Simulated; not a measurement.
**C3H4AlF: single points with varied inputs**

Aim: run C3H4AlF under a spread of inputs, and see what each costs and gives.

Program: an electronic-structure code, Gaussian basis. Level of theory: the settings change from run to run. These are calculated values, not measurements.

**1. The geometry**

The geometry comes from an earlier relaxation with PBE0-D4 in a triple-zeta def2 set; it is a stationary point, not always the lowest conformer.

SMILES `[CH3][Al]1[CH]=[C]1F`, 9 atoms, charge 0, spin multiplicity 1.

Atoms are counted from 1 here; the program's logs count them from 0.

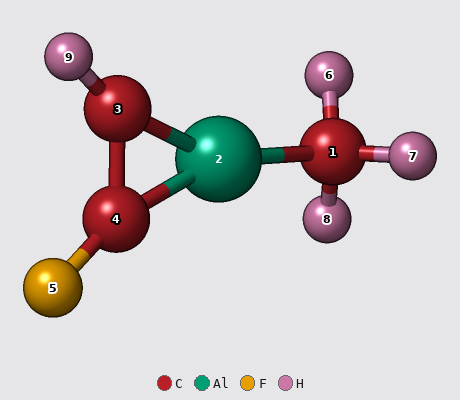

The geometry (carbon red, aluminium teal, fluorine amber, hydrogen pink); atoms are numbered from 1 in the order of the file.

**2. wB97/x2c-TZVPPall**

Set apart from the defaults: atoms shaken by 0.03 Å.

File in.yaml:

```yaml
crystal:
  periodic: [false, false, false]
  atoms:
    - {symbol: C, position_ang: [-1.387035, -0.814751, -1.089623]}
    - {symbol: Al, position_ang: [0.038500, -0.013698, -0.040381]}
    - {symbol: C, position_ang: [1.202366, 0.239678, 1.466009]}
    - {symbol: C, position_ang: [1.220209, 1.257963, 0.572440]}
    - {symbol: F, position_ang: [1.934120, 2.406986, 0.721013]}
    - {symbol: H, position_ang: [-1.240913, -1.930849, -0.967134]}
    - {symbol: H, position_ang: [-2.329224, -0.594871, -0.799407]}
    - {symbol: H, position_ang: [-1.217575, -0.559215, -2.151531]}
    - {symbol: H, position_ang: [1.773615, 0.082057, 2.364179]}
basis:
  gaussian: {orbitals: x2c-TZVPPall}
hamiltonian: {xc: {name: wB97}}
```

Command:

```sh
dft run in.yaml --threads 2 --pin off --events-out ev --progress --plain --max-ram 4352MiB
```

Output:

```text
Functional definition: wB97
  name "wB97"
  cite "Chai & Head-Gordon, J. Chem. Phys. 128, 084106 (2008) doi:10.1063/1.2834918"
  cite "Becke, J. Chem. Phys. 107, 8554 (1997) doi:10.1063/1.475007"
  parameter omega = 0.4/bohr
  parameter cx1 = 1.13116
  parameter cx2 = -2.74915
  parameter cx3 = 12.0900
  parameter cx4 = -5.71642
  parameter css1 = -2.55352
  parameter css2 = 11.8926
  parameter css3 = -26.9452
  parameter css4 = 17.0927
  parameter cos1 = 3.99051
  parameter cos2 = -17.0066
  parameter cos3 = 1.07292
  parameter cos4 = 8.88211
  # The coefficients of nought are those of the uniform gas.
  exchange = spin_sum(e_x_unif_sr(omega)*poly(b97_u_x, 1, cx1, cx2, cx3, cx4)) + exact_x_lr(omega)
  correlation = spin_sum(e_c_pw_same_spin*poly(b97_u_same, 1, css1, css2, css3, css4))
      + integral(e_c_pw_opposite_spin*poly(b97_u_opposite, 1, cos1, cos2, cos3, cos4))
1199 factors; their error is unknown
382 factors; integrals over basis functions are off by at most 2.0e-5 eV
mean field evaluation 1: about -12499.6348 eV, gradient 4.8e1 eV
mean field evaluation 2: about -12502.4715 eV, gradient 3.4e1 eV
mean field evaluation 4: about -12504.8499 eV, gradient 2.2e0 eV
mean field evaluation 8: about -12504.8649 eV, gradient 1.0e-1 eV
mean field evaluation 16: about -12504.8418 eV, gradient 2.0e-4 eV
mean field -12504.84175063 eV, -459.5444582496 hartree, gradient 2.8e-5 eV, S^2 0.000000; 0 other end points of the search recorded, 0 dependent functions left out
reference -12504.84173961 eV, -459.5444578447 hartree; 22, 22 occupied and 200, 200 virtual orbitals, 1199 factors
Total energy: -12504.84173961 eV, -459.5444578447 hartree
Relativity: scalar
```

Wall time 8.5 s (2 threads of Arm Neoverse V2, shared host); peak memory 0.38 GiB.

**3. CAM-B3LYP/def2-SVP**

This run has multiplicity 3, atoms shaken by 0.03 Å, a point charge of 1.00 e beside it, D3(BJ) dispersion.

File in.yaml:

```yaml
crystal:
  periodic: [false, false, false]
  atoms:
    - {symbol: C, position_ang: [-1.313116, -0.900479, -1.029627]}
    - {symbol: Al, position_ang: [0.054238, 0.011422, -0.059505]}
    - {symbol: C, position_ang: [1.191806, 0.261853, 1.392579]}
    - {symbol: C, position_ang: [1.202375, 1.321905, 0.601169]}
    - {symbol: F, position_ang: [1.900104, 2.443746, 0.699016]}
    - {symbol: H, position_ang: [-1.218663, -2.029428, -1.104593]}
    - {symbol: H, position_ang: [-2.309848, -0.556069, -0.764686]}
    - {symbol: H, position_ang: [-1.222945, -0.558794, -2.181995]}
    - {symbol: H, position_ang: [1.813369, 0.053839, 2.350043]}
basis:
  gaussian: {orbitals: def2-SVP, point_charges: [{charge: 1.00, position_ang: [4.920, 0.864, -0.328]}]}
magnetization: {spin_polarized: true, initial_magnetization: 2}
hamiltonian: {xc: {name: CAM-B3LYP}, dispersion: d3bj}
output: {forces: true}
```

Same command.

Output, cut to the lines that bear on the results:

```text
Functional definition: CAM-B3LYP
  name "CAM-B3LYP"
  cite "Yanai, Tew & Handy, Chem. Phys. Lett. 393, 51 (2004) doi:10.1016/j.cplett.2004.06.011"
  cite "Iikura, Tsuneda, Yanai & Hirao, J. Chem. Phys. 115, 3540 (2001) doi:10.1063/1.1383587"
  cite "Becke, Phys. Rev. A 38, 3098 (1988) doi:10.1103/PhysRevA.38.3098"
  cite "Lee, Yang & Parr, Phys. Rev. B 37, 785 (1988) doi:10.1103/PhysRevB.37.785"
  cite "Vosko, Wilk & Nusair, Can. J. Phys. 58, 1200 (1980) doi:10.1139/p80-159"
[...]
  # Exact exchange under (alpha + beta erf(omega r))/r, Becke's under what is left of 1/r.
[...]
936 factors; integrals over basis functions are off by at most 1.1e-3 eV
263 factors; integrals over basis functions are off by at most 9.6e-6 eV
[...]
mean field -12474.25140171 eV, -458.4202836614 hartree, gradient 1.2e-6 eV, S^2 2.011028; 6 other end points of the search recorded, 0 dependent functions left out
[...]
Total energy: -12474.37878222 eV, -458.4249648089 hartree
Atom 0 at    -1.313116    -0.900479    -1.029627 Å, force    -0.572987     0.235216    -2.725565 eV/Å
Atom 1 at     0.054238     0.011422    -0.059505 Å, force    -0.898863    -3.186462    -4.430952 eV/Å
Atom 2 at     1.191806     0.261853     1.392579 Å, force     1.788868     2.430155     2.655337 eV/Å
Atom 3 at     1.202375     1.321905     0.601169 Å, force     2.490079     0.495434     4.133016 eV/Å
Atom 4 at     1.900104     2.443746     0.699016 Å, force    -0.632440     0.286269    -1.047854 eV/Å
Atom 5 at    -1.218663    -2.029428    -1.104593 Å, force    -0.126761     1.081212     0.525868 eV/Å
Atom 6 at    -2.309848    -0.556069    -0.764686 Å, force    -0.784970    -0.426383     0.202296 eV/Å
Atom 7 at    -1.222945    -0.558794    -2.181995 Å, force     0.115165    -0.535805     2.441701 eV/Å
Atom 8 at     1.813369     0.053839     2.350043 Å, force    -1.166548    -0.352518    -1.689230 eV/Å
Dipole moment:    -0.640070     0.003279     0.408407 e Å
```

Wall time 14 s (2 threads of Arm Neoverse V2, shared host); peak memory 0.26 GiB.

Largest force 5.531 eV/Å, dipole 3.65 D, ⟨S²⟩ 2.011.

**4. PBE-QIDH/def2-mTZVPP**

This run has charge +1, multiplicity 2, a point charge of 0.50 e beside it.

File in.yaml:

```yaml
crystal:
  periodic: [false, false, false]
  atoms:
    - {symbol: C, position_ang: [-1.314581, -0.873399, -1.104518]}
    - {symbol: Al, position_ang: [0.020586, -0.006524, -0.001502]}
    - {symbol: C, position_ang: [1.206201, 0.220630, 1.426931]}
    - {symbol: C, position_ang: [1.212020, 1.288381, 0.589153]}
    - {symbol: F, position_ang: [1.946044, 2.396177, 0.705628]}
    - {symbol: H, position_ang: [-1.228033, -1.960875, -1.046445]}
    - {symbol: H, position_ang: [-2.319408, -0.600062, -0.770472]}
    - {symbol: H, position_ang: [-1.218296, -0.574072, -2.150540]}
    - {symbol: H, position_ang: [1.783968, 0.063445, 2.334765]}
basis:
  gaussian: {orbitals: def2-mTZVPP, point_charges: [{charge: 0.50, position_ang: [5.547, 0.599, -0.631]}]}
total_charge: 1
magnetization: {spin_polarized: true, initial_magnetization: 1}
hamiltonian: {xc: {name: PBE-QIDH}}
```

Same command.

Output, cut to the lines that bear on the results:

```text
Functional definition: PBE-QIDH
  name "PBE-QIDH"
  cite "Brémond, Sancho-García, Pérez-Jiménez & Adamo, J. Chem. Phys. 141, 031101 (2014) doi:10.1063/1.4890314"
  cite "Perdew, Burke & Ernzerhof, Phys. Rev. Lett. 77, 3865 (1996) doi:10.1103/PhysRevLett.77.3865"
[...]
1123 factors; integrals over basis functions are off by at most 1.3e-3 eV
[...]
mean field -12458.59607828 eV, -457.8449611372 hartree, gradient 6.9e-6 eV, S^2 0.773202; 4 other end points of the search recorded, 0 dependent functions left out
9 core orbitals not correlated: weight in the atoms' cores, before any rotation towards them, 1.000 or more for the frozen orbitals, at most 0.000 for the correlated occupied ones
reference -12458.59608993 eV, -457.8449615651 hartree; 13, 12 occupied and 101, 102 virtual orbitals, 1123 factors
second order -20.51209204 eV of doubles, -0.00000000 eV of singles
Total energy: -12465.43345394 eV, -458.0962300581 hartree
```

Run time: 15 s. Hardware: 2 threads of Arm Neoverse V2, shared host; peak memory 0.31 GiB.

⟨S²⟩ 0.773.

**5. r2SCANh/aug-cc-pVDZ**

Set apart from the defaults: charge +1, multiplicity 2.

in.yaml: that of step 4 with these lines changed.

```diff
@@ -13,5 +13,5 @@
 basis:
-  gaussian: {orbitals: def2-mTZVPP, point_charges: [{charge: 0.50, position_ang: [5.547, 0.599, -0.631]}]}
+  gaussian: {orbitals: aug-cc-pVDZ}
 total_charge: 1
 magnetization: {spin_polarized: true, initial_magnetization: 1}
-hamiltonian: {xc: {name: PBE-QIDH}}
+hamiltonian: {xc: {name: r2SCANh}}
```

Launched as before.

Output, cut to the lines that bear on the results:

```text
Functional definition: r2SCANh
  name "r2SCANh"
  cite "Bursch, Neugebauer, Ehlert & Grimme, J. Chem. Phys. 156, 134105 (2022) doi:10.1063/5.0086040"
  cite "Furness, Kaplan, Ning, Perdew & Sun, J. Phys. Chem. Lett. 11, 8208 (2020) doi:10.1021/acs.jpclett.0c02405"
  cite "Furness, Kaplan, Ning, Perdew & Sun, J. Phys. Chem. Lett. 11, 9248 (2020) doi:10.1021/acs.jpclett.0c03077"
  parent r2scan
[...]
1448 factors; their error is unknown
[...]
mean field -12475.30858448 eV, -458.4591344119 hartree, gradient 2.1e-5 eV, S^2 0.759299; 5 other end points of the search recorded, 0 dependent functions left out
reference -12475.30861492 eV, -458.4591355305 hartree; 22, 21 occupied and 133, 134 virtual orbitals, 1448 factors
Total energy: -12475.30861492 eV, -458.4591355305 hartree
```

Wall time 27 s (2 threads of Arm Neoverse V2, shared host); peak memory 0.55 GiB.

⟨S²⟩ 0.759.

**6. B2PLYP/def2-TZVP**

Set apart from the defaults: coordinates scaled by 1.05.

File in.yaml:

```yaml
crystal:
  periodic: [false, false, false]
  atoms:
    - {symbol: C, position_ang: [-1.380310, -0.917069, -1.159744]}
    - {symbol: Al, position_ang: [0.021615, -0.006850, -0.001577]}
    - {symbol: C, position_ang: [1.266511, 0.231662, 1.498278]}
    - {symbol: C, position_ang: [1.272621, 1.352800, 0.618611]}
    - {symbol: F, position_ang: [2.043347, 2.515986, 0.740910]}
    - {symbol: H, position_ang: [-1.289435, -2.058919, -1.098768]}
    - {symbol: H, position_ang: [-2.435379, -0.630066, -0.808995]}
    - {symbol: H, position_ang: [-1.279210, -0.602776, -2.258067]}
    - {symbol: H, position_ang: [1.873166, 0.066617, 2.451503]}
basis:
  gaussian: {orbitals: def2-TZVP}
hamiltonian: {xc: {name: B2PLYP}}
output: {forces: true}
```

The command is unchanged.

Output, cut to the lines that bear on the results:

```text
Functional definition: B2PLYP
  name "B2PLYP"
  cite "Grimme, J. Chem. Phys. 124, 034108 (2006) doi:10.1063/1.2148954"
  cite "Becke, Phys. Rev. A 38, 3098 (1988) doi:10.1103/PhysRevA.38.3098"
  cite "Lee, Yang & Parr, Phys. Rev. B 37, 785 (1988) doi:10.1103/PhysRevB.37.785"
[...]
1233 factors; integrals over basis functions are off by at most 1.3e-3 eV
[...]
mean field -12475.37059008 eV, -458.4614130755 hartree, gradient 5.3e-6 eV, S^2 0.000000; 0 other end points of the search recorded, 0 dependent functions left out
9 core orbitals not correlated: weight in the atoms' cores, before any rotation towards them, 1.000 or more for the frozen orbitals, at most 0.000 for the correlated occupied ones
reference -12475.37075508 eV, -458.4614191391 hartree; 13, 13 occupied and 163, 163 virtual orbitals, 1233 factors
second order -26.83457228 eV of doubles, -0.00000000 eV of singles
[...]
Total energy: -12482.61608959 eV, -458.7276802715 hartree
Atom 0 at    -1.380310    -0.917069    -1.159744 Å, force    -0.432418    -0.234544    -0.317127 eV/Å
Atom 1 at     0.021615    -0.006850    -0.001577 Å, force     0.647754     0.414316     0.556999 eV/Å
Atom 2 at     1.266511     0.231662     1.498278 Å, force     0.232697     1.699000    -1.028537 eV/Å
Atom 3 at     1.272621     1.352800     0.618611 Å, force     0.119961    -1.373800     1.246158 eV/Å
Atom 4 at     2.043347     2.515986     0.740910 Å, force    -0.961705    -1.531032    -0.087840 eV/Å
Atom 5 at    -1.289435    -2.058919    -1.098768 Å, force    -0.110184     1.635345    -0.078982 eV/Å
Atom 6 at    -2.435379    -0.630066    -0.808995 Å, force     1.508057    -0.399746    -0.489220 eV/Å
Atom 7 at    -1.279210    -0.602776    -2.258067 Å, force    -0.128985    -0.445600     1.573768 eV/Å
Atom 8 at     1.873166     0.066617     2.451503 Å, force    -0.875176     0.236061    -1.375219 eV/Å
Dipole moment:    -0.505989    -0.534615    -0.261960 e Å
```

Wall time 15 s (2 threads of Arm Neoverse V2, shared host); peak memory 0.58 GiB.

Largest force 2.000 eV/Å, dipole 3.75 D.

[end of part 1 of 2]
